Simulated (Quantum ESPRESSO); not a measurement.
# SnTe (Fm-3m): modes at Γ and the response to a field

Aim: the zone-centre modes of SnTe (Fm-3m).

Method: DFT LDA, scalar-relativistic, plane waves, GBRV ultrasoft pseudopotentials, in Quantum ESPRESSO 7.5.

The database entry behind the starting cell differs from later determinations by our own check (about 0.3 % short), so it need not match the best structure at ambient conditions.

### Step 1. The structure

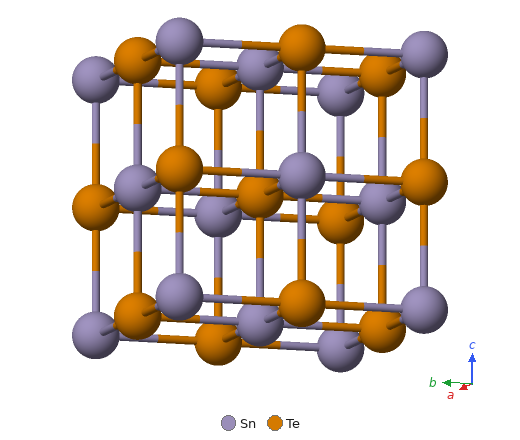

The starting structure, seen from a free direction (tin purple, tellurium orange). This picture shows the conventional cell, with its axes. Some periodic images of atoms are drawn too.

### Step 2. A probe with smearing

A cheap run with smearing and empty bands tells whether the crystal has a gap, which decides between fixed occupations and smearing later on.

The input, probe.in:

```
&control
   calculation = 'scf'
   prefix = 'x'
   outdir = './tmp'
   pseudo_dir = './pseudo'
   tprnfor = .true.
   tstress = .true.
   verbosity = 'high'
/
&system
   ibrav = 0
   nat = 2
   ntyp = 2
   ecutwfc = 40.0
   ecutrho = 240.0
   occupations = 'smearing'
   smearing = 'gaussian'
   degauss = 0.01
/
&electrons
   conv_thr = 1.0d-07
   mixing_beta = 0.7
   electron_maxstep = 100
/
ATOMIC_SPECIES
 Sn    118.7100  Sn.upf
 Te    127.6000  Te.upf
CELL_PARAMETERS angstrom
     0.000000000    3.150850000    3.150850000
     3.150850000    0.000000000    3.150850000
     3.150850000    3.150850000    0.000000000
ATOMIC_POSITIONS crystal
 Sn     0.000000000   0.000000000   0.000000000
 Te     0.500000000   0.500000000   0.500000000
K_POINTS automatic
 6 6 6 0 0 0
```

Command:

```sh
> OMP_NUM_THREADS=1 mpirun -n 4 pw.x -nk 4 -in probe.in > probe.out
```

The program printed:

```text
[banners, grids, parts of the stress and lines that vanish by symmetry left out]
Program PWSCF v.7.5
     Message from routine setup:
     using ibrav=0 with symmetry is DISCOURAGED, use correct ibrav instead
[...]
kinetic-energy cutoff     =      40.0000  Ry
     charge density cutoff     =     240.0000  Ry
     scf convergence threshold =      1.0E-07
[...]
Exchange-correlation= SLA  PZ   NOGX NOGC
                           (   1   1   0   0   0   0   0)
[...]
48 Sym. Ops., with inversion, found
[...]
(     0          1          0      )
                  (     0          0          1      )
[...]
( -0.0000000  1.0000000  0.0000000 )
                  ( -0.0000000  0.0000000  1.0000000 )
[...]
(     1          0         -1      )
                  (     0          0         -1      )
[...]
(  0.0000000 -1.0000000 -0.0000000 )
[...]
(    -1          1          0      )
                  (     0          1         -1      )
[...]
( -1.0000000  0.0000000 -0.0000000 )
                  ( -0.0000000  1.0000000 -0.0000000 )
[...]
number of k points=    16  Gaussian smearing, width (Ry)=  0.0100
[...]
End of self-consistent calculation
[...]
the Fermi energy is     7.8596 ev
!    total energy              =    -185.47456478 Ry
[...]
convergence has been achieved in  15 iterations
[...]
atom    1 type  1   force =    -0.00000000   -0.00000000    0.00000000
     atom    2 type  2   force =    -0.00000000    0.00000000    0.00000000
[...]
Total force =     0.000000     Total SCF correction =     0.000000
[...]
total   stress  (Ry/bohr**3)                   (kbar)     P=      -18.54
[...]
XML data file, charge density, pseudopotentials, collected wavefunctions

   JOB DONE.
```

Elapsed: 7.8 s, on 4 MPI ranks of Arm Neoverse N1, shared host; 31 s of CPU time.

Read from the output:

* volume per atom: 31.28 Å³
* pressure: -1.854 GPa
* gap on the k-mesh: 0.1535 eV

A gap of 0.15 eV on this mesh is too small to trust, so smearing is kept; the start stands at -1.9 GPa.

### Step 3. Relaxation

The harmonic expansion starts where the forces on the atoms vanish, and stress shifts the frequencies, so cell and atoms are relaxed with tight thresholds.

The input, relax.in:

```
&control
   calculation = 'vc-relax'
   prefix = 'x'
   outdir = './tmp'
   pseudo_dir = './pseudo'
   tprnfor = .true.
   tstress = .true.
   forc_conv_thr = 2.0d-05
   etot_conv_thr = 1.0d-07
   nstep = 40
/
&system
   ibrav = 0
   nat = 2
   ntyp = 2
   ecutwfc = 40.0
   ecutrho = 240.0
   occupations = 'smearing'
   smearing = 'gaussian'
   degauss = 0.002
/
&electrons
   conv_thr = 1.0d-11
   mixing_beta = 0.7
   electron_maxstep = 100
/
&ions
/
&cell
   press_conv_thr = 0.2
/
ATOMIC_SPECIES
 Sn    118.7100  Sn.upf
 Te    127.6000  Te.upf
CELL_PARAMETERS angstrom
     0.000000000    3.150850000    3.150850000
     3.150850000    0.000000000    3.150850000
     3.150850000    3.150850000    0.000000000
ATOMIC_POSITIONS crystal
 Sn     0.000000000   0.000000000   0.000000000
 Te     0.500000000   0.500000000   0.500000000
K_POINTS automatic
 8 8 8 0 0 0
```

Command:

```sh
> OMP_NUM_THREADS=1 mpirun -n 4 pw.x -nk 4 -in relax.in > relax.out
```

The program printed:

```text
[banners, grids, parts of the stress and lines that vanish by symmetry left out]
[banner, memory and clock lines left out]
Program PWSCF v.7.5

[...]
kinetic-energy cutoff     =      40.0000  Ry
     charge density cutoff     =     240.0000  Ry
     scf convergence threshold =      1.0E-11
[...]
energy convergence thresh.=      1.0E-07
     force convergence thresh. =      2.0E-05
     press convergence thresh. =      2.0E-01
     Exchange-correlation= SLA  PZ   NOGX NOGC
                           (   1   1   0   0   0   0   0)
[...]
48 Sym. Ops., with inversion, found
[...]
number of k points=    29  Gaussian smearing, width (Ry)=  0.0020
[...]
End of self-consistent calculation
[...]
the Fermi energy is     7.8624 ev
!    total energy              =    -185.47426342 Ry
[...]
convergence has been achieved in  13 iterations
[...]
atom    1 type  1   force =     0.00000000   -0.00000000   -0.00000000
     atom    2 type  2   force =     0.00000000   -0.00000000    0.00000000
     Total force =     0.000000     Total SCF correction =     0.000000
[...]
total   stress  (Ry/bohr**3)                   (kbar)     P=      -16.57
[...]
number of bfgs steps    =   0
[...]
CELL_PARAMETERS (angstrom)
[...]
ATOMIC_POSITIONS (crystal)
Sn              -0.0000000000        0.0000000000        0.0000000000
Te               0.5000000000        0.5000000000        0.5000000000
[...]
New effective cutoffs (rho, wfc):  240.49   40.22
[...]
End of self-consistent calculation
[...]
the Fermi energy is     7.9867 ev
!    total energy              =    -185.47462108 Ry
[...]
convergence has been achieved in   5 iterations
[...]
atom    1 type  1   force =     0.00000000   -0.00000000   -0.00000000
     atom    2 type  2   force =     0.00000000   -0.00000000   -0.00000000
     Total force =     0.000000     Total SCF correction =     0.000000
[...]
total   stress  (Ry/bohr**3)                   (kbar)     P=      -13.01
[...]
number of bfgs steps    =   1
[...]
CELL_PARAMETERS (angstrom)
[...]
ATOMIC_POSITIONS (crystal)
Sn              -0.0000000000        0.0000000000        0.0000000000
Te               0.5000000000        0.5000000000        0.5000000000
[...]
New effective cutoffs (rho, wfc):  242.54   40.57
[...]
End of self-consistent calculation
[...]
the Fermi energy is     8.1774 ev
!    total energy              =    -185.47498675 Ry
[...]
convergence has been achieved in   8 iterations
[...]
atom    1 type  1   force =    -0.00000000   -0.00000000    0.00000000
     atom    2 type  2   force =     0.00000000    0.00000000   -0.00000000
     Total force =     0.000000     Total SCF correction =     0.000000
[...]
total   stress  (Ry/bohr**3)                   (kbar)     P=       -7.32
[...]
number of bfgs steps    =   2
[...]
CELL_PARAMETERS (angstrom)
[...]
ATOMIC_POSITIONS (crystal)
[...]
New effective cutoffs (rho, wfc):  245.16   41.00
[...]
End of self-consistent calculation
[...]
the Fermi energy is     8.4078 ev
!    total energy              =    -185.47514816 Ry
[...]
convergence has been achieved in   9 iterations
[...]
atom    1 type  1   force =     0.00000000    0.00000000   -0.00000000
     atom    2 type  2   force =    -0.00000000   -0.00000000    0.00000000
     Total force =     0.000000     Total SCF correction =     0.000000
[...]
total   stress  (Ry/bohr**3)                   (kbar)     P=        0.25
[...]
number of bfgs steps    =   3
[...]
CELL_PARAMETERS (angstrom)
[...]
ATOMIC_POSITIONS (crystal)
[...]
New effective cutoffs (rho, wfc):  245.07   40.99
[...]
End of self-consistent calculation
[...]
the Fermi energy is     8.3992 ev
!    total energy              =    -185.47514834 Ry
[...]
convergence has been achieved in   5 iterations
[...]
atom    1 type  1   force =     0.00000000   -0.00000000   -0.00000000
     atom    2 type  2   force =    -0.00000000    0.00000000    0.00000000
     Total force =     0.000000     Total SCF correction =     0.000000
[...]
total   stress  (Ry/bohr**3)                   (kbar)     P=       -0.00
[...]
number of bfgs steps    =   4
[...]
small trust_radius: resetting bfgs history
[...]
CELL_PARAMETERS (angstrom)
[...]
ATOMIC_POSITIONS (crystal)
[...]
New effective cutoffs (rho, wfc):  245.07   40.99
[...]
End of self-consistent calculation
[...]
the Fermi energy is     8.3992 ev
!    total energy              =    -185.47514834 Ry
[...]
convergence has been achieved in   1 iterations
[...]
atom    1 type  1   force =    -0.00000000   -0.00000000    0.00000000
     atom    2 type  2   force =     0.00000000    0.00000000   -0.00000000
     Total force =     0.000000     Total SCF correction =     0.000000
[...]
total   stress  (Ry/bohr**3)                   (kbar)     P=       -0.01
[...]
bfgs converged in   6 scf cycles and   5 bfgs steps
[...]
End of BFGS Geometry Optimization
     Final enthalpy           =    -185.4751483414 Ry
     File ./tmp/x.bfgs deleted, as requested
[...]
CELL_PARAMETERS (angstrom)
[...]
ATOMIC_POSITIONS (crystal)
Sn              -0.0000000000        0.0000000000        0.0000000000
Te               0.5000000000        0.5000000000        0.5000000000
[...]
Final scf calculation at the relaxed structure.
[...]
kinetic-energy cutoff     =      40.0000  Ry
     charge density cutoff     =     240.0000  Ry
     scf convergence threshold =      1.0E-13
[...]
press convergence thresh. =      2.0E-01
     Exchange-correlation= SLA  PZ   NOGX NOGC
                           (   1   1   0   0   0   0   0)
[...]
48 Sym. Ops., with inversion, found
[...]
number of k points=    29  Gaussian smearing, width (Ry)=  0.0020
[...]
c_bands:  1 eigenvalues not converged
     c_bands:  1 eigenvalues not converged
     c_bands:  1 eigenvalues not converged
     c_bands:  1 eigenvalues not converged
     c_bands:  1 eigenvalues not converged
     c_bands:  1 eigenvalues not converged
     c_bands:  1 eigenvalues not converged
[...]
End of self-consistent calculation
[...]
the Fermi energy is     8.3993 ev
!    total energy              =    -185.47505780 Ry
[...]
convergence has been achieved in  14 iterations
[...]
atom    1 type  1   force =     0.00000000    0.00000000    0.00000000
     atom    2 type  2   force =     0.00000000    0.00000000    0.00000000
     Total force =     0.000000     Total SCF correction =     0.000000
[...]
total   stress  (Ry/bohr**3)                   (kbar)     P=        1.12
[...]
XML data file, charge density, pseudopotentials, collected wavefunctions
```

The job ended after 54 s (4 MPI ranks; 3.6 min of CPU time).

The steps of the relaxation:

| step | energy less that of the first step (eV) | largest force (eV/Å) | pressure (GPa) | volume (Å³) |
| --- | --- | --- | --- | --- |
| 1 | 0.0000 | 0.0000 | -1.66 | 62.56 |
| 2 | -0.0049 | 0.0000 | -1.30 | 62.04 |
| 3 | -0.0098 | 0.0000 | -0.73 | 61.25 |
| 4 | -0.0120 | 0.0000 | 0.03 | 60.27 |
| 5 | -0.0120 | 0.0000 | 0.00 | 60.30 |
| 6 | -0.0120 | 0.0000 | 0.00 | 60.30 |
| 7 | -0.0108 | 0.0000 | 0.11 | 60.30 |

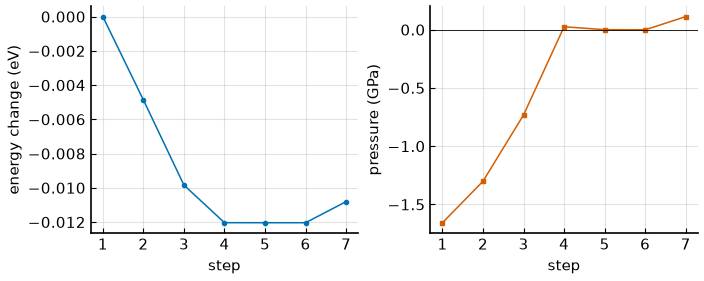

Energy and pressure along the relaxation.

| conventional cell, symmetrised | before | after | change |
| --- | --- | --- | --- |
| a (Å) | 6.302 | 6.225 | -1.2 % |
| b (Å) | 6.302 | 6.225 | -1.2 % |
| c (Å) | 6.302 | 6.225 | -1.2 % |
| volume (Å³/atom) | 31.28 | 30.15 | -3.6 % |

The relaxed structure:

```cif
data_structure
_symmetry_space_group_name_H-M 'P 1'
_symmetry_Int_Tables_number 1
_cell_length_a 4.4016
_cell_length_b 4.4016
_cell_length_c 4.4016
_cell_angle_alpha 60.000
_cell_angle_beta 60.000
_cell_angle_gamma 60.000
_cell_volume 60.30
loop_
_atom_site_label
_atom_site_type_symbol
_atom_site_fract_x
_atom_site_fract_y
_atom_site_fract_z
_atom_site_occupancy
Sn1 Sn 0.00000 0.00000 0.00000 1
Te2 Te 0.50000 0.50000 0.50000 1
```

The last row of the table of steps is pw.x's closing run on a basis chosen anew for the final cell, so its energy can jump.

Read from the output:

| Property | Result |
| --- | --- |
| volume per atom | 30.15 Å³ |
| pressure | 0.1120 GPa |
| gap on the k-mesh | 0.2700 eV |

The volume changes by -3.6 % from the cell with which this run began.

### Step 4. Relaxing the cell and atoms

A variable-cell run keeps the plane waves of its start, so its end shows a stress on a fresh basis; a second run from that cell removes it.

relax.in, as its differences from that of step 3:

```diff
@@ -35,5 +35,5 @@
 CELL_PARAMETERS angstrom
-     0.000000000    3.150850000    3.150850000
-     3.150850000    0.000000000    3.150850000
-     3.150850000    3.150850000    0.000000000
+     0.000000000    3.112420342    3.112420342
+     3.112420342    0.000000000    3.112420342
+     3.112420342    3.112420342    0.000000000
 ATOMIC_POSITIONS crystal
```

The program printed:

```text
[banners, grids, parts of the stress and lines that vanish by symmetry left out]
[banner, memory and clock lines left out]
Program PWSCF v.7.5

[...]
kinetic-energy cutoff     =      40.0000  Ry
     charge density cutoff     =     240.0000  Ry
     scf convergence threshold =      1.0E-11
[...]
energy convergence thresh.=      1.0E-07
     force convergence thresh. =      2.0E-05
     press convergence thresh. =      2.0E-01
     Exchange-correlation= SLA  PZ   NOGX NOGC
                           (   1   1   0   0   0   0   0)
[...]
48 Sym. Ops., with inversion, found
[...]
number of k points=    29  Gaussian smearing, width (Ry)=  0.0020
[...]
End of self-consistent calculation
[...]
the Fermi energy is     8.3993 ev
!    total energy              =    -185.47505780 Ry
[...]
convergence has been achieved in  22 iterations
[...]
atom    1 type  1   force =    -0.00000000   -0.00000000    0.00000000
     atom    2 type  2   force =     0.00000000    0.00000000    0.00000000
     Total force =     0.000000     Total SCF correction =     0.000000
[...]
total   stress  (Ry/bohr**3)                   (kbar)     P=        1.13
[...]
number of bfgs steps    =   0
[...]
CELL_PARAMETERS (angstrom)
[...]
ATOMIC_POSITIONS (crystal)
Sn               0.0000000000        0.0000000000       -0.0000000000
Te               0.5000000000        0.5000000000        0.5000000000
[...]
New effective cutoffs (rho, wfc):  239.56   39.98
[...]
End of self-consistent calculation
[...]
the Fermi energy is     8.3899 ev
!    total energy              =    -185.47505937 Ry
[...]
convergence has been achieved in   4 iterations
[...]
atom    1 type  1   force =     0.00000000   -0.00000000   -0.00000000
     atom    2 type  2   force =    -0.00000000    0.00000000    0.00000000
     Total force =     0.000000     Total SCF correction =     0.000000
[...]
total   stress  (Ry/bohr**3)                   (kbar)     P=        0.83
[...]
number of bfgs steps    =   1
[...]
CELL_PARAMETERS (angstrom)
[...]
ATOMIC_POSITIONS (crystal)
Sn              -0.0000000000       -0.0000000000        0.0000000000
Te               0.5000000000        0.5000000000        0.5000000000
[...]
New effective cutoffs (rho, wfc):  239.46   39.96
[...]
End of self-consistent calculation
[...]
the Fermi energy is     8.3796 ev
!    total energy              =    -185.47506056 Ry
[...]
convergence has been achieved in   5 iterations
[...]
atom    1 type  1   force =     0.00000000    0.00000000    0.00000000
     atom    2 type  2   force =     0.00000000    0.00000000    0.00000000
     Total force =     0.000000     Total SCF correction =     0.000000
[...]
total   stress  (Ry/bohr**3)                   (kbar)     P=        0.52
[...]
number of bfgs steps    =   2
[...]
CELL_PARAMETERS (angstrom)
[...]
ATOMIC_POSITIONS (crystal)
[...]
New effective cutoffs (rho, wfc):  239.31   39.94
[...]
End of self-consistent calculation
[...]
the Fermi energy is     8.3642 ev
!    total energy              =    -185.47506131 Ry
[...]
convergence has been achieved in   5 iterations
[...]
atom    1 type  1   force =    -0.00000000   -0.00000000    0.00000000
     atom    2 type  2   force =    -0.00000000    0.00000000    0.00000000
     Total force =     0.000000     Total SCF correction =     0.000000
[...]
total   stress  (Ry/bohr**3)                   (kbar)     P=        0.05
[...]
number of bfgs steps    =   3
[...]
CELL_PARAMETERS (angstrom)
[...]
ATOMIC_POSITIONS (crystal)
[...]
New effective cutoffs (rho, wfc):  239.29   39.94
[...]
End of self-consistent calculation
[...]
the Fermi energy is     8.3626 ev
!    total energy              =    -185.47506131 Ry
[...]
convergence has been achieved in   4 iterations
[...]
atom    1 type  1   force =     0.00000000    0.00000000   -0.00000000
     atom    2 type  2   force =    -0.00000000   -0.00000000   -0.00000000
     Total force =     0.000000     Total SCF correction =     0.000000
[...]
total   stress  (Ry/bohr**3)                   (kbar)     P=       -0.00
[...]
bfgs converged in   5 scf cycles and   4 bfgs steps
[...]
End of BFGS Geometry Optimization
     Final enthalpy           =    -185.4750613127 Ry
     File ./tmp/x.bfgs deleted, as requested
[...]
CELL_PARAMETERS (angstrom)
[...]
ATOMIC_POSITIONS (crystal)
Sn              -0.0000000000        0.0000000000        0.0000000000
Te               0.5000000000        0.5000000000        0.5000000000
[...]
Final scf calculation at the relaxed structure.
[...]
kinetic-energy cutoff     =      40.0000  Ry
     charge density cutoff     =     240.0000  Ry
     scf convergence threshold =      1.0E-13
[...]
press convergence thresh. =      2.0E-01
     Exchange-correlation= SLA  PZ   NOGX NOGC
                           (   1   1   0   0   0   0   0)
[...]
48 Sym. Ops., with inversion, found
[...]
number of k points=    29  Gaussian smearing, width (Ry)=  0.0020
[...]
c_bands:  1 eigenvalues not converged
     c_bands:  1 eigenvalues not converged
     c_bands:  1 eigenvalues not converged
     c_bands:  1 eigenvalues not converged
     c_bands:  1 eigenvalues not converged
     c_bands:  1 eigenvalues not converged
[...]
End of self-consistent calculation
[...]
the Fermi energy is     8.3626 ev
!    total energy              =    -185.47506361 Ry
[...]
convergence has been achieved in  14 iterations
[...]
atom    1 type  1   force =     0.00000000    0.00000000    0.00000000
     atom    2 type  2   force =     0.00000000    0.00000000    0.00000000
     Total force =     0.000000     Total SCF correction =     0.000000
[...]
total   stress  (Ry/bohr**3)                   (kbar)     P=       -0.05
[...]
XML data file, charge density, pseudopotentials, collected wavefunctions
```

The job ended after 49 s (4 MPI ranks; 3.3 min of CPU time).

Little changed from the start: no atom moved by 0.005 Å and no cell edge by 0.1 %.

The last row of the table of steps is pw.x's closing run on a basis chosen anew for the final cell, so its energy can jump.

This step gave:

```yaml
volume_per_atom: 30.22 Å³
pressure: -0.005 GPa
gap_on_the_k_mesh: 0.2627 eV
```

The volume changes by +0.2 % from the cell with which this run began.

### Step 5. Self-consistent run for the response

Perturbation theory inherits every error of the wavefunctions, so the threshold is set near the limit of the arithmetic. Smearing stays on, as the first look found no gap above 0.3 eV.

The input, scf.in:

```
&control
   calculation = 'scf'
   prefix = 'x'
   outdir = './tmp'
   pseudo_dir = './pseudo'
   tprnfor = .true.
   tstress = .true.
/
&system
   ibrav = 0
   nat = 2
   ntyp = 2
   ecutwfc = 40.0
   ecutrho = 240.0
   occupations = 'smearing'
   smearing = 'gaussian'
   degauss = 0.002
/
&electrons
   conv_thr = 1.0d-12
   mixing_beta = 0.7
   electron_maxstep = 100
/
ATOMIC_SPECIES
 Sn    118.7100  Sn.upf
 Te    127.6000  Te.upf
CELL_PARAMETERS angstrom
     0.000000000    3.114768796    3.114768796
     3.114768796    0.000000000    3.114768796
     3.114768796    3.114768796    0.000000000
ATOMIC_POSITIONS crystal
 Sn     0.000000000   0.000000000   0.000000000
 Te     0.500000000   0.500000000   0.500000000
K_POINTS automatic
 8 8 8 0 0 0
```

Command:

```sh
> OMP_NUM_THREADS=1 mpirun -n 4 pw.x -nk 4 -in scf.in > scf.out
```

The program printed:

```text
[banners, grids, parts of the stress and lines that vanish by symmetry left out]
[banner, memory and clock lines left out]
Program PWSCF v.7.5

[...]
kinetic-energy cutoff     =      40.0000  Ry
     charge density cutoff     =     240.0000  Ry
     scf convergence threshold =      1.0E-12
[...]
Exchange-correlation= SLA  PZ   NOGX NOGC
                           (   1   1   0   0   0   0   0)
[...]
48 Sym. Ops., with inversion, found
[...]
number of k points=    29  Gaussian smearing, width (Ry)=  0.0020
[...]
End of self-consistent calculation
[...]
the Fermi energy is     8.3626 ev
!    total energy              =    -185.47506361 Ry
[...]
convergence has been achieved in  23 iterations
[...]
atom    1 type  1   force =     0.00000000    0.00000000   -0.00000000
     atom    2 type  2   force =     0.00000000    0.00000000   -0.00000000
     Total force =     0.000000     Total SCF correction =     0.000000
[...]
total   stress  (Ry/bohr**3)                   (kbar)     P=       -0.06
[...]
XML data file, charge density, pseudopotentials, collected wavefunctions
```

Elapsed: 19 s, on 4 MPI ranks.

Numbers from this step:

```yaml
pressure: -0.006000 GPa
```

The cell stands at -0.0060 GPa, close enough for phonons.

(Part 1 of 2 ends here.)

[Host names and launcher messages were left out of these logs when they were recorded.]

[Logs are printed without paths, hosts, clocks, repeated set-up lines and the standing remarks that a program may print on its own settings, such as how far it seeks lower states.]

[Hosts, paths, dates, database ids (printed as entryN), source tags and the programs' standing remarks are cut or masked in the printed files.]
